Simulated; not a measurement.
Geometry relaxation, with input and output: Ta

System: Ta (Fm-3m, 1 atom in the cell).
Method: DFT, LDA, plane waves, PAW, no spin polarisation.

The structure derives from an entry of the Crystallography Open Database. Figures and captions count atoms from 1; the log counts them from 0 in places.

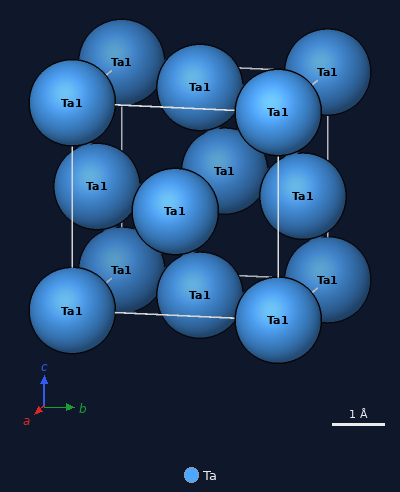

*The structure as given in the input (spheres-only view of the cell 4 times as large as that of the calculation, set on its symmetry axes, seen slightly off an axis; atoms are numbered from 1 in the order of the input).*

The input
```yaml
crystal:
  lattice:
    - [0.0, 2.0735343702, 2.0735343702]
    - [2.0735343702, 0.0, 2.0735343702]
    - [2.0735343702, 2.0735343702, 0.0]
  atoms:
    - { symbol: Ta, position: [0.0, 0.0, 0.0] }
kpoints:
  mp_grid: { grid: [18, 18, 18] }
hamiltonian:
  xc: lda
scf:
  occupations: { method: gaussian, width: 0.1 }
  convergence: { dr2_threshold: 1.0e-05 }
  initial_density: { chi_scale: 0.3 }
output:
  forces: true
  eigenvalues: true
  stress: true
relax:
  adjacent_minimum: "off"
  f_tol: 0.005
  max_steps: 80
  cell: { stress_tol: 0.05 }
```

Command:
```bash
dft run input.yaml --threads 1 --pin off --max-ram 3072MiB --backend cpu --events-out ev --progress --plain --runs-dir out
```

The program's output
```
Warning: scf.convergence.dr2_threshold = 1e-5 eV is looser than this run's default, which is 1e-7 eV or tighter. The error in the forces grows as the threshold's square root, so leave the key out unless less accurate forces are enough
Warning: relax.cell: scf.convergence.dr2_threshold = 1e-5 eV is looser than the 1e-10 eV advised for a relaxation that steers and ends on the stress (1e-10 eV for each atom of the cell: 1). What an SCF threshold leaves in a stress goes as its square root, and in the free energy as the threshold itself, and one threshold admits the most on a small cell: of the crystals measured, under no hybrid functional and no lock of the moments, on runs that ended without the residual-converged pass, on stresses that held no estimate of that error, the worst erred by over 100 MPa in a component at 1e-7 eV an atom and by under 5 at 1e-10. Set scf.convergence.dr2_threshold to 1e-10 eV or tighter. The threshold is an SCF's pass mark: one that does not reach it within its budget of iterations ends unconverged, or closes short of it on a stop that the run arms, and scf.convergence.dr2_threshold's page says what that costs each kind of run
The last accepted step is kept in [file] (removed where the run ends without a failure and the disk answers)
Engine: dft, aarch64-unknown-linux-gnu
Pseudopotentials: kind: paw
Pseudopotential: Ta, paw, valence charge 13, recommended cutoff 420 eV (normal), Ta.paw
Functional definition: SPW92
  exchange = slater_x
  correlation = pw_c
Crystal: 1 atoms, lattice volume = 17.831 Å³
Basis set: ecut = 420 eV, 339 PW (Γ)
Bands: 11, of which v1, the nominal top of the filled ones, is band 7 counted from 1 (6 counted from 0)
Symmetry: 48 space group operations
Space group: Fm-3m (ITA 225), of the structure as read, at distance tolerance 2.6e-5 Å
k-points: 195 of 5832
Non-local potential: Ta, projectors of the file, l = 0: 3, l = 1: 2, l = 2: 2, l = 3: 1
PAW form: soft (Blöchl's): semilocal exchange-correlation on the pseudo side does not see the compensation charge
PAW frozen core: Ta, regenerated for the run's functional, and the local potential with it (the file was generated under x = pbe(κ = 0.804, μ = 0.2195149727645171), c = pbe(β = 0.06672455060314922))
PAW one-centre angular grid: Ta, 590 points (default); XC on 64 Gauss nodes
Initial density: superposition of atomic densities (chi_scale 0.3, normalization cell)
Initial wavefunctions: pseudopotential atomic-orbital guess
Functional: x = slater, c = lda
SCF iter   1: F=—  HF=-9682.426107 eV  |F-HF|=—  |Δ(HF+E_count)|=         —  Δρ=4.38e-2  dr2=2.98e-1  ethr=3.10e-3  ⟨swp⟩=5.0  Hψ=11349  notcnv=0
preconditioner: auto → none  [metal: Δε(μ)=0.004 eV  Ē_g=8.383 eV  σ=0.100 eV  W_gap=0.02  n_scr=0 (ndim 8)  ℏωp=19.7 eV  f_vac=0.000  D(μ)=1.35/eV (n_scr^D=14)]
SCF iter   2: F=—  HF=-9682.323236 eV  |F-HF|=—  |Δ(HF+E_count)|=   1.03e-1  Δρ=1.67e-2  dr2=2.58e-2  ethr=2.29e-3  ⟨swp⟩=2.4  Hψ=4742  notcnv=0  defer=65
SCF iter   3: F=—  HF=-9682.322456 eV  |F-HF|=—  |Δ(HF+E_count)|=   7.80e-4  Δρ=3.33e-3  dr2=7.89e-4  ethr=1.99e-4  ⟨swp⟩=2.1  Hψ=2417  notcnv=0  defer=65
SCF iter   4: F=—  HF=-9682.322799 eV  |F-HF|=—  |Δ(HF+E_count)|=   3.43e-4  Δρ=1.56e-4  dr2=1.28e-6  ethr=6.07e-6  ⟨swp⟩=1.8  Hψ=2778  notcnv=0  defer=65
SCF iter   5: F=-9682.322800 eV  HF=-9682.322800 eV  |F-HF|=2.26e-8  |Δ(HF+E_count)|=   1.51e-6  Δρ=1.70e-5  dr2=3.31e-8  ethr=9.82e-9  ⟨swp⟩=6.7  Hψ=10159  notcnv=0
SCF 1 converged in 5 iterations: F = -9682.322800 eV  dr2 = 3.31e-8
  greatest PAW one-centre occupation: 1.000 electrons in one spin orbital (limit 2), on the Ta atom at site 0 (counted from 0), in its partial waves of l = 0
relax step   1: F+E_penalty+E_count = -9682.32280040 eV  Δ(F+E_penalty+E_count) = +0.000e0 eV  max|allowed force component| = 0.000e0 eV/Å  Δτ_max = 0.0000 Å  P = -1.071 GPa  Ω = 17.831 Å³  (5 SCF iters, accepted)
Crystal: 1 atoms, lattice volume = 17.469 Å³
Basis set: ecut = 420 eV, 331 PW (Γ)
Initial density: handed on by an earlier stage of this run
Initial wavefunctions: those handed on with the density
iter 1 solved again at ethr=7.78e-7 eV; its pass at ethr=3.10e-3 eV (dr2=1.01e-4 eV) is discarded
SCF iter   1: F=—  HF=-9682.320393 eV  |F-HF|=—  |Δ(HF+E_count)|=         —  Δρ=6.05e-4  dr2=4.60e-5  ethr=7.78e-7  ⟨swp⟩=2.4  Hψ=15183  notcnv=0
preconditioner: auto → none  [metal: Δε(μ)=0.016 eV  Ē_g=8.368 eV  σ=0.100 eV  W_gap=0.09  n_scr=0 (ndim 8)  ℏωp=19.9 eV  f_vac=0.000  D(μ)=1.24/eV (n_scr^D=14)]
SCF iter   2: F=-9682.320411 eV  HF=-9682.320403 eV  |F-HF|=8.66e-6  |Δ(HF+E_count)|=   9.45e-6  Δρ=2.24e-4  dr2=3.40e-6  ethr=7.69e-8  ⟨swp⟩=4.1  Hψ=11315  notcnv=0
SCF 2 converged in 2 iterations: F = -9682.320411 eV  dr2 = 3.40e-6
relax step   2: F+E_penalty+E_count = -9682.32041140 eV  Δ(F+E_penalty+E_count) = +2.389e-3 eV  max|allowed force component| = 0.000e0 eV/Å  Δτ_max = 0.0000 Å  P = +3.356 GPa  Ω = 17.469 Å³  energy of the carried Pulay correction = +1.005e-4 eV  (2 SCF iters, rejected (line search))
Crystal: 1 atoms, lattice volume = 17.742 Å³
iter 1 solved again at ethr=3.09e-7 eV; its pass at ethr=3.10e-3 eV (dr2=4.02e-5 eV) is discarded
SCF iter   1: F=—  HF=-9682.323134 eV  |F-HF|=—  |Δ(HF+E_count)|=         —  Δρ=2.67e-4  dr2=1.27e-5  ethr=3.09e-7  ⟨swp⟩=3.2  Hψ=15427  notcnv=0
preconditioner: auto → none  [metal: Δε(μ)=0.004 eV  Ē_g=8.242 eV  σ=0.100 eV  W_gap=0.02  n_scr=0 (ndim 8)  ℏωp=19.7 eV  f_vac=0.000  D(μ)=1.31/eV (n_scr^D=14)]
SCF iter   2: F=-9682.323130 eV  HF=-9682.323130 eV  |F-HF|=3.00e-7  |Δ(HF+E_count)|=   4.46e-6  Δρ=6.94e-5  dr2=5.05e-7  ethr=7.69e-8  ⟨swp⟩=3.6  Hψ=10982  notcnv=0
SCF 3 converged in 2 iterations: F = -9682.323130 eV  dr2 = 5.05e-7
relax step   3: F+E_penalty+E_count = -9682.32312997 eV  Δ(F+E_penalty+E_count) = -3.296e-4 eV  max|allowed force component| = 0.000e0 eV/Å  Δτ_max = 0.0000 Å  P = -0.026 GPa  Ω = 17.742 Å³  energy of the carried Pulay correction = +2.450e-5 eV  (2 SCF iters, accepted)
Initial wavefunctions: pseudopotential atomic-orbital guess (no wavefunctions were taken with the density)
iter 1 solved again at ethr=5.91e-8 eV; its pass at ethr=3.10e-3 eV (dr2=7.68e-6 eV) is discarded
SCF iter   1: F=—  HF=-9682.323105 eV  |F-HF|=—  |Δ(HF+E_count)|=         —  Δρ=7.24e-5  dr2=5.06e-7  ethr=5.91e-8  ⟨swp⟩=3.1  Hψ=17862  notcnv=0
preconditioner: auto → none  [metal: Δε(μ)=0.004 eV  Ē_g=8.241 eV  σ=0.100 eV  W_gap=0.02  n_scr=0 (ndim 8)  ℏωp=19.7 eV  f_vac=0.000  D(μ)=1.31/eV (n_scr^D=14)]
SCF iter   2: F=-9682.323106 eV  HF=-9682.323106 eV  |F-HF|=1.45e-7  |Δ(HF+E_count)|=   2.78e-7  Δρ=3.03e-5  dr2=5.00e-8  ethr=3.89e-9  ⟨swp⟩=4.9  Hψ=8848  notcnv=0
SCF 4 converged in 2 iterations: F = -9682.323106 eV  dr2 = 5.00e-8
relax step   4: F+E_penalty+E_count = -9682.32310578 eV  Δ(F+E_penalty+E_count) = +2.419e-5 eV  max|allowed force component| = 0.000e0 eV/Å  Δτ_max = 0.0000 Å  P = -0.029 GPa  Ω = 17.742 Å³  stress off target by 2.86e-2 GPa  SCF on the basis re-selected at this cell (its energy is not comparable with the rows above)  (2 SCF iters)
```

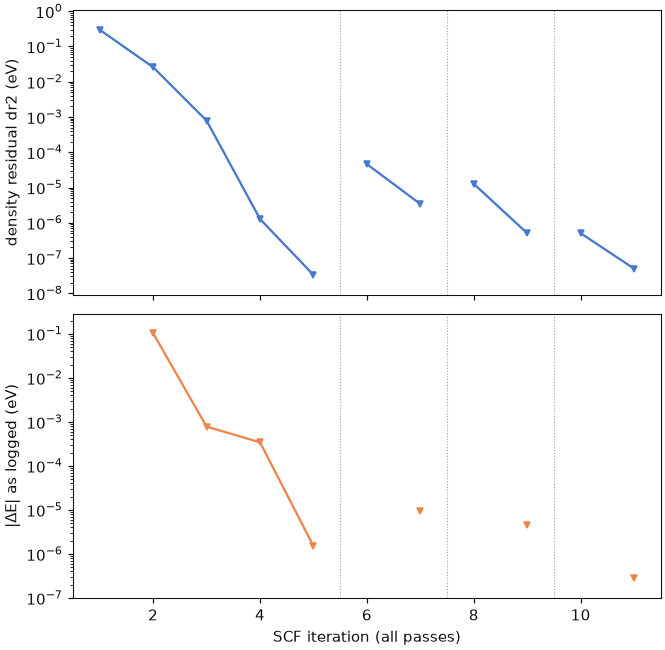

*Convergence of the self-consistent field: density residual dr2 and size of the energy change against the SCF iteration. The dotted lines part the SCF passes of the relaxation: geometry steps, rejected trials and re-solves on a re-selected basis.*

The passes take 5, 2, 2 and 2 iterations.

```
basis re-selected at this cell: Δ(F+E_penalty+E_count) = +2.419e-5 eV, ΔP = -0.003 GPa vs the last step (what re-selecting the basis moved, of the pressure what is left beyond the Pulay correction that the steps carried, after the strain that the cell walked since its last selection, with what the two solves' SCF thresholds leave and, on support functions, any second-order correction that the steps lacked; it is no measure of the basis error at this ecutwfc). This SCF's stress stands 2.86e-2 GPa from its target on what of the cell is left free (relax.cell.stress_tol is 5.00e-2 GPa) and its largest allowed force component is 0.00e0 eV/Å (relax.f_tol is 5.00e-3 eV/Å): within both
SCF converged after 2 iterations
Free energy (F): -9682.323106 eV
Harris-Foulkes:  -9682.323106 eV  (|F-HF|=1.45e-7)
Internal energy: -9682.316558 eV  (E = F + TS)
E sigma→0 (E₀):  -9682.319832 eV
Entropy (-TS):   -0.006548 eV (-6.548 meV/atom)
Fermi energy:    19.013714 eV
--- Per-component energies (eV) ---
  E_band       = -103.149431
  E_kinetic    = 367.097895
  E_local      = -545.160341  (includes V_loc(G=0)·N_el)
  E_nonlocal   = 20.573638
  E_hartree    = 188.338241
  E_xc         = -217.052678
  E_vxc        = -204.346146  (∫ρ·V_xc dr)
  E_paw        = -8148.907893  (= ΣΔE_a)
  E_vpaw       = -117.994960  (= ΣTr[D̂ρ^β])
  E_aug_tail   = 0.000148  (compensation charges beyond the density's cutoff)
  E_ewald      = -1347.464471
  E_core_change = 0.258903  (= ΣΔE_core)
  E_smearing   = -0.006548  (= −TS)
  E_closure    = 0.000000  (closes the sum)
  Σ components = -9682.323106   (vs F -9682.323106, Δ=0.00e0)
--- Forces (eV/Å), atoms counted from 1 ---
  atom   1  Ta    -0.00000000     0.00000000    -0.00000000
  max |Σ_I F_I| component: 1.15e-31 eV/Å
--- Stress (GPa, compression-positive) ---
       -0.028566      -0.000000      -0.000000
       -0.000000      -0.028566      -0.000000
       -0.000000      -0.000000      -0.028566
  P = ⅓ Tr σ = -0.0286 GPa (-0.286 kbar)
--- Band table (eV; the first three rows and the last of 195) ---
  k-point 0: bands = ["-48.4204", "-14.3458", "-14.3458", "-14.3458", "10.6863", "19.3761", "19.3761", "19.3761", "22.5743", "22.5743", "31.3987"]
  k-point 1: bands = ["-48.4170", "-14.3862", "-14.3508", "-14.3508", "10.8194", "19.2616", "19.4403", "19.4403", "22.5088", "22.5088", "31.6739"]
  k-point 2: bands = ["-48.4071", "-14.5013", "-14.3652", "-14.3652", "11.2044", "18.9663", "19.6076", "19.6076", "22.3606", "22.3606", "32.4036"]
  k-point 194: bands = ["-48.2673", "-15.2182", "-15.0943", "-14.8099", "15.9521", "17.3142", "18.3219", "21.1627", "25.9146", "29.4341", "29.5837"]
--- Relaxed structure (3 steps of the walk, 2 accepted, 1 SCFs on fresh bases) ---
  F+E_penalty+E_count = -9682.32310578 eV   max|allowed force component| = 0.000e0 eV/Å   (the final SCF, on the basis selected at the relaxed cell)
  cell:  # Å, volume = 17.7416 Å³
    - [-4.776911280839616e-35, 2.070081603173844, 2.070081603173844]
    - [2.070081603173844, -1.592303760279872e-35, 2.070081603173844]
    - [2.070081603173844, 2.070081603173844, 6.369215041119488e-36]
  atoms:
    - { symbol: Ta, position: [0.0, 0.0, 0.0] }
```

Trajectory as extended XYZ (Å, eV, eV/Å), 4 frames, from step=1 to step=4
```
1
Lattice="0.0000 2.0735 2.0735 2.0735 0.0000 2.0735 2.0735 2.0735 0.0000" Properties=species:S:1:pos:R:3:forces:R:3 step=1 energy=-9682.32280 pressure_GPa=-1.07
Ta    0.0000    0.0000    0.0000    0.0000   0.0000   0.0000
1
Lattice="0.0000 2.0594 2.0594 2.0594 0.0000 2.0594 2.0594 2.0594 0.0000" Properties=species:S:1:pos:R:3:forces:R:3 step=2 energy=-9682.32041 pressure_GPa=3.36 accepted=F
Ta    0.0000    0.0000    0.0000    0.0000   0.0000   0.0000
1
Lattice="0.0000 2.0701 2.0701 2.0701 0.0000 2.0701 2.0701 2.0701 0.0000" Properties=species:S:1:pos:R:3:forces:R:3 step=3 energy=-9682.32313 pressure_GPa=-0.03
Ta    0.0000    0.0000    0.0000    0.0000   0.0000   0.0000
1
Lattice="0.0000 2.0701 2.0701 2.0701 0.0000 2.0701 2.0701 2.0701 0.0000" Properties=species:S:1:pos:R:3:forces:R:3 step=4 energy=-9682.32311 pressure_GPa=-0.03
Ta    0.0000    0.0000    0.0000    0.0000   0.0000   0.0000
```

Summary

- outcome: converged
- space group (tolerance 0.01 Å): Fm-3m (225)
- electrons treated: 13
- free energy: −9682.3231 eV
- Fermi energy: 19.014 eV
- gap on the k-point mesh: none (metallic)
- pressure: −0.03 GPa
- final volume: 17.74 Å³
- largest force (length of the vector) at the end: under 0.001 eV/Å
- final cell: a = 2.928 Å, b = 2.928 Å, c = 2.928 Å, α = 60.00°, β = 60.00°, γ = 60.00°
- hardware: 1 thread of Arm Neoverse V1, 24 GiB of memory available, shared host
- wall time: 10 s
- peak memory: 0.29 GiB

Notes

Settings chosen away from the usual ones: scf.convergence.dr2_threshold set to 1e-05; scf.initial_density.chi_scale set to 0.3; basis.ecutwfc removed. These settings are looser than, or depart from, a standard set-up, so the numbers are not reference values for this system. The program warns: the SCF threshold is loose for the printed forces; the SCF threshold is looser than advised for the printed stress. Spin–orbit coupling is left out, which matters for Ta.
